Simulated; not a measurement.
# Bi: density of states by element and shell

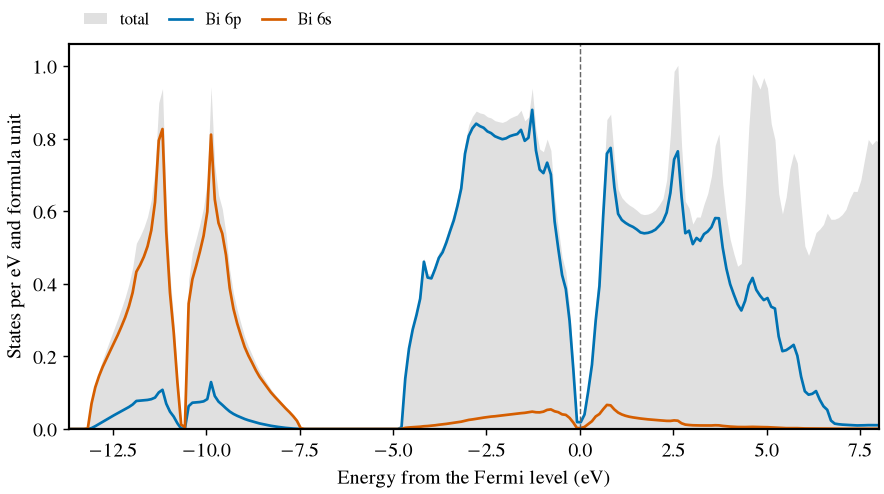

Bismuth (Bi) (space group R3̄m, No. 166), with a = 4.535 Å and c = 11.814 Å. Calculated with the PBEsol functional (a plane-wave cutoff of 420 eV and 10 × 10 × 10 k-points); the density of states was taken on 16 × 16 × 16 k-points. Zero is the Fermi level.

At the Fermi level lie 0.022 states per eV and formula unit, mostly Bi 6p (87 %) with Bi 6s (11 %). That is read off the smoothed curve; the run's unsmoothed value, 0.019, hangs more on the mesh. So few states mark a semimetal. The tallest filled peak in the plot stands near −9.9 eV and is mostly Bi 6s (87 %) with Bi 6p (13 %).

Spin–orbit coupling is left out. It splits the 6p states of Bi by over 1 eV, so the real states there look different.

Measured cost: 9.2 s on 4 threads of AMD EPYC 7B13 (Zen 3), shared host (SCF, fields at the nuclei and DOS, PBEsol, Bi, 2 atoms, k-mesh 10×10×10, cutoff 420 eV, dense mesh 16×16×16).
